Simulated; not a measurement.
# CuI: does the functional matter for S of electrons?

CuI, trigonal, space group P3̄m1 (No. 164), a = 4.007 Å and c = 7.015 Å. The same cell, computed in the unnamed code with LDA and r²SCAN; rigid bands, constant relaxation time.

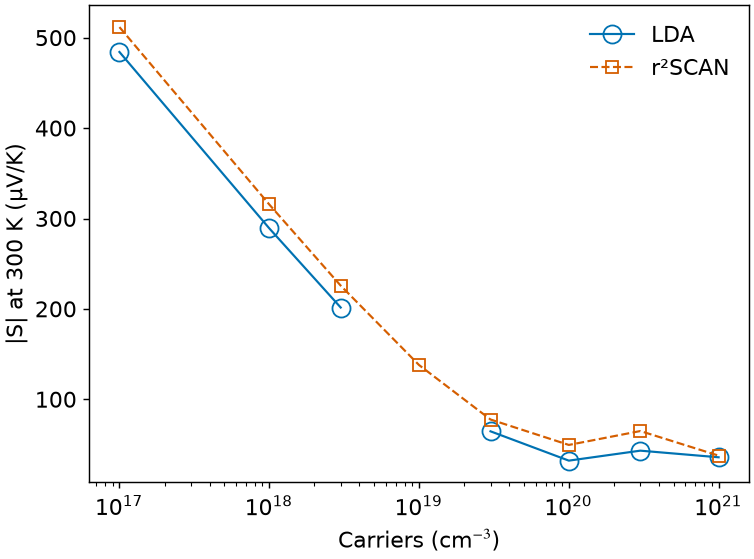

| functional | gap (eV) | |S| at 10²⁰ cm⁻³ (µV/K) |
| --- | --- | --- |
| LDA | 1.56 | 32 |
| r²SCAN | 2.26 | 50 |

At 10²⁰ cm⁻³ |S| of electrons runs from 32 µV/K with LDA to 50 µV/K with r²SCAN, so the shape of the band edge depends on the functional. Points that the mesh of k-points doesn't resolve are missing. The runs have no spin–orbit coupling. CuI usually takes another structure.

Measured cost of this study's runs, whether or not they are used above (unnamed code, CuI, 4 atoms), all on 2 threads of Intel Xeon Platinum 8488C (Sapphire Rapids), shared host:

| run | level | k-mesh | cutoff | dense mesh | runs | wall time |
| --- | --- | --- | --- | --- | --- | --- |
| SCF | LDA | 6×6×4 | 420 eV | – | 1 | 3.8 s |
| cell relaxation | LDA | 9×9×4 | 420 eV | – | 3 | 7.2 to 38 s each |
| SCF | LDA | 9×9×4 | 420 eV | – | 1 | 3 s |
| SCF, dense-mesh levels and bands, from a saved state | LDA | 9×9×4 | 420 eV | 18×18×8 | 1 | 17 s |
| SCF and states at listed k-points, from a saved state | LDA | 9×9×4 | 420 eV | – | 3 | 3.6 to 13 s each |
| SCF | r2SCAN | 9×9×4 | 500 eV | – | 1 | 9.3 s |
| SCF, dense-mesh levels and bands, from a saved state | r2SCAN | 9×9×4 | 500 eV | 18×18×8 | 1 | 31 s |
| SCF and states at listed k-points, from a saved state | r2SCAN | 9×9×4 | 500 eV | – | 3 | 7.3 to 23 s each |
